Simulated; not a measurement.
**AlNH₄ (triplet): trial inputs and their diagnosis at a displaced geometry (v1)**

3 inputs are run for AlNH₄ (triplet) as typed; the log has to tell whether the result can be used and what must change.

The runs use an electronic-structure code, Gaussian basis; the settings change from run to run.

25 further runs of the same task are left out: 7 for a known fault of the program, 6 that didn't finish, 12 set aside as unsound or not needed. Runs told in other sessions of the task aren't counted.

## 1. The geometry

The geometry is a PBE0/def2-TZVP stationary point (not a proven minimum) with its atoms shifted at random (size 0.040 Å).

6 atoms, charge 0, spin multiplicity 3.

Atoms are counted from 1 here; the program's logs count them from 0.

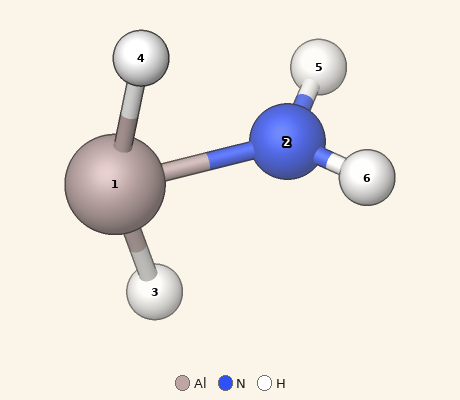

The geometry (aluminium light grey, nitrogen blue, hydrogen white); atoms are numbered from 1 in the order of the file.

Geometry (Å):

```xyz
6
AlH4N
Al    0.00341    0.00494    0.72631
N     0.00258   -0.01120   -1.18821
H     0.05054   -1.68307    0.34562
H    -0.05223    1.71647    0.37542
H    -0.92095    0.00147   -1.84456
H     0.79543   -0.01154   -1.80738
```

## 2. Input 1

Contents of in.yaml:

```yaml
crystal:
  periodic: [false, false, false]
  atoms:
    - {symbol: Al, position_ang: [0.003413, 0.004942, 0.726314]}
    - {symbol: N, position_ang: [0.002580, -0.011200, -1.188211]}
    - {symbol: H, position_ang: [0.050544, -1.683068, 0.345617]}
    - {symbol: H, position_ang: [-0.052233, 1.716474, 0.375420]}
    - {symbol: H, position_ang: [-0.920952, 0.001475, -1.844559]}
    - {symbol: H, position_ang: [0.795428, -0.011544, -1.807376]}
basis:
  gaussian: {orbitals: STO-3G}
magnetization: {spin_polarized: false, initial_magnetization: 2}
correlation: {method: fic_mrcisd_q, electrons: all, active_space: {window: {electrons: 4, orbitals: 4}, states: [{multiplicity: 3, irrep: T2g, weights: [1]}]}}
scf: {lower_state_search: full}
```

The run is started by

```
> dft run in.yaml --threads 1 --pin off --events-out ev --progress --plain --max-ram 2393MiB
```

Standard output:

```text
Functional definition: HF
  name "HF"
  cite "Fock, Z. Phys. 61, 126 (1930) doi:10.1007/BF01340294"
  parent pbe
  exchange = exact_x
  correlation = 0
306 factors; integrals over basis functions are off by at most 2.6e-8 eV
mean field evaluation 1: about -8021.8453 eV, gradient 1.0e1 eV
mean field evaluation 2: about -8021.9103 eV, gradient 1.0e1 eV
mean field evaluation 4: about -8022.6818 eV, gradient 1.3e0 eV
mean field evaluation 8: about -8022.7413 eV, gradient 1.6e-2 eV
mean field evaluation 16: about -7922.4521 eV, gradient 9.2e1 eV
mean field evaluation 32: about -8022.4585 eV, gradient 6.7e0 eV
mean field evaluation 64: about -8022.7398 eV, gradient 1.3e-1 eV
mean field -8022.73991790 eV, -294.8302539745 hartree, gradient 1.5e-6 eV, S^2 2.000000; 5 other end points of the search recorded, 0 dependent functions left out
reference -8022.73991790 eV, -294.8302539745 hartree; 13, 11 occupied and 5, 7 virtual orbitals, 306 factors
Error: the irrep T2g is not accepted for these orbitals, which take A, or 1 to 1
```

It took 0.18 s on 1 thread of Arm Neoverse V1, shared host.

Diagnosis: The run stopped with an error. The symmetry label isn't among those of the (sub)group in which the program labels its orbitals. To mend it, name an irrep that the log lists.

## 3. Input 2

Contents of in.yaml:

```yaml
crystal:
  periodic: [false, false, false]
  atoms:
    - {symbol: Al, position_ang: [0.003413, 0.004942, 0.726314]}
    - {symbol: N, position_ang: [0.002580, -0.011200, -1.188211]}
    - {symbol: H, position_ang: [0.050544, -1.683068, 0.345617]}
    - {symbol: H, position_ang: [-0.052233, 1.716474, 0.375420]}
    - {symbol: H, position_ang: [-0.920952, 0.001475, -1.844559]}
    - {symbol: H, position_ang: [0.795428, -0.011544, -1.807376]}
basis:
  gaussian: {orbitals: cc-pVDZ}
magnetization: {spin_polarized: false, initial_magnetization: 2}
correlation: {method: sc_nevpt2, electrons: all, active_space: {window: {electrons: 40, orbitals: 30}}}
```

Launched as before.

Standard output:

```text
Functional definition: HF
  name "HF"
  cite "Fock, Z. Phys. 61, 126 (1930) doi:10.1007/BF01340294"
  parent pbe
  exchange = exact_x
  correlation = 0
489 factors; integrals over basis functions are off by at most 1.4e-3 eV
mean field evaluation 1: about -8121.4792 eV, gradient 2.3e1 eV
mean field evaluation 2: about -8121.5194 eV, gradient 2.3e1 eV
mean field evaluation 4: about -8123.3742 eV, gradient 2.7e0 eV
mean field evaluation 8: about -8123.7185 eV, gradient 2.3e-1 eV
mean field evaluation 16: about -8115.6917 eV, gradient 3.0e1 eV
mean field evaluation 32: about -8121.4077 eV, gradient 3.3e0 eV
mean field evaluation 64: about -8119.9371 eV, gradient 6.5e0 eV
mean field -8123.71969803 eV, -298.5411924477 hartree, gradient 1.6e-6 eV, S^2 2.000000; 8 other end points of the search recorded, 0 dependent functions left out
reference -8123.71969803 eV, -298.5411924477 hartree; 13, 11 occupied and 39, 41 virtual orbitals, 489 factors
Error: 40 electrons in 30 orbitals form no window around the highest filled level of the reference
```

It took 0.99 s on 1 thread of Arm Neoverse V1, shared host.

Diagnosis: The run stopped with an error. The active window can't be built from these electrons and orbitals. Fix: choose counts that fit the spin, the electrons and the basis.

## 4. Input 3

Contents of in.yaml:

```yaml
crystal:
  periodic: [false, false, false]
  atoms:
    - {symbol: Al, position_ang: [0.003413, 0.004942, 0.726314]}
    - {symbol: N, position_ang: [0.002580, -0.011200, -1.188211]}
    - {symbol: H, position_ang: [0.050544, -1.683068, 0.345617]}
    - {symbol: H, position_ang: [-0.052233, 1.716474, 0.375420]}
    - {symbol: H, position_ang: [-0.920952, 0.001475, -1.844559]}
    - {symbol: H, position_ang: [0.795428, -0.011544, -1.807376]}
basis:
  gaussian: {orbitals: STO-3G, point_charges: [{charge: -0.50, position_ang: [4.961, 0.386, -0.827]}]}
magnetization: {spin_polarized: false, initial_magnetization: 2}
correlation: {active_space: {window: {electrons: 4, orbitals: 4}, states: [{multiplicity: 3, weights: [1, 1]}], root: 2}}
scf: {lower_state_search: full}
```

The command is unchanged.

Standard output:

```text
Error: the active space averages no state 2, counted from zero
```

It took 0.03 s on 1 thread of Arm Neoverse V1, shared host.

**Diagnosis.** The run was refused. The root asked for lies beyond the states averaged. Fix: average more states or name a lower root.

## 5. Summary

```csv
input,level,ended,cause,time
1,"MRCISD+Q(4,4)/STO-3G",stopped by an error,the symmetry label isn't among those of the (sub)group in which the program labels its orbitals,0.18 s
2,"NEVPT2(40,30)/cc-pVDZ",stopped by an error,the active window can't be built from these electrons and orbitals,0.99 s
3,"CASSCF(4,4)/STO-3G",refused,the root asked for lies beyond the states averaged,0.03 s
```

2 stopped by an error, 1 refused.
